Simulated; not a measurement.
# Relaxation around Nb on the Al site in AlN

Nb on the Al site in AlN, a crystal with space group P6₃mc: charge state +1, in a supercell of 72 atoms whose total spin moment was set to 1 μB. The atoms were relaxed with r²SCAN.

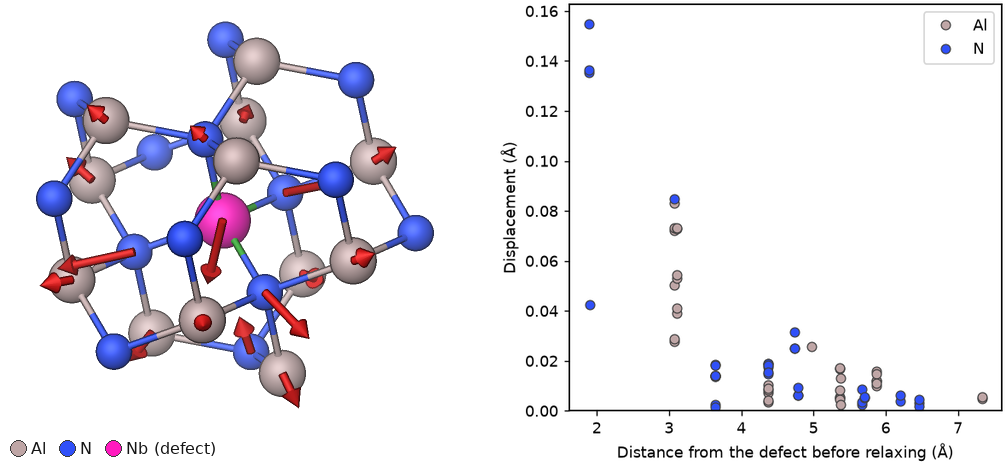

Left: the surroundings of the defect before relaxing, with arrows 10 times as long as the displacements. Right: how far each other atom moves.

The nearest neighbours of the Nb atom are four N. Their distance from it grows from 1.89 to 2.01 Å on average. They don't all do so alike: afterwards they lie between 1.95 and 2.08 Å away. Nb itself leaves the site's centre by 0.15 Å. The largest displacement of another atom is 0.15 Å; beyond 4.7 Å, half the shortest distance between a defect and its periodic image, no atom moves by more than 0.04 Å.

Cost of the run (relaxation of atoms, r2SCAN, spin-polarised, NbAl35N36, 72 atoms, charge +1, k-mesh 1×1×1, cutoff 500 eV): 2.8 min of wall time on 4 threads of Intel Xeon 6975P-C (Granite Rapids), shared host.
